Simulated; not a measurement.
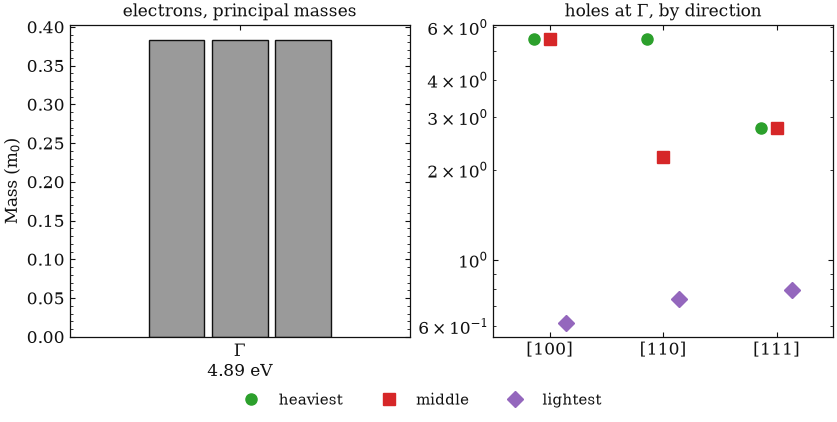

Effective masses at the band extrema of rocksalt RbBr, space group Fm-3m (No. 225), 2 atoms in the primitive cell, in a cell relaxed beforehand (cubic a = 6.923 Å), in units of the free-electron mass, from finite differences of the levels. Left, the three principal masses of each conduction valley, with its energy above the valence top; right, the masses of the bands that meet at the valence top.

Level of theory: r2SCAN, built-in PAW set, no spin polarisation, no spin-orbit coupling, 6×6×6 k mesh, 500 eV cutoff.

Q: What are the masses of the lowest valley?

A: It lies at Γ, 4.89 eV above the valence top, and is isotropic with m* = 0.384.

Q: How do the hole masses depend on direction?

A: Along [100] 5.49, 5.49 and 0.618; along [110] 5.49, 2.21 and 0.742; along [111] 2.76, 2.76 and 0.795.

Spin-orbit coupling is left out, which matters for Br. The PAW data sets were made with another functional. LDA, GGA and most meta-GGA functionals understate gaps. Without spin-orbit coupling the bands that meet at the top aren't the heavy and light holes of experiment. An understated gap makes light masses too light.

Time and hardware: a run of the calculation behind this (2 atoms in its input) took 6.1 s of wall time on one thread of Arm Neoverse V2, with a peak memory of 0.41 GiB. The command was `dft run input.yaml --threads 1 --pin off --max-ram 3072MiB --backend cpu --events-out ev --progress --plain --runs-dir out`. The host was shared, and the program was a development build.
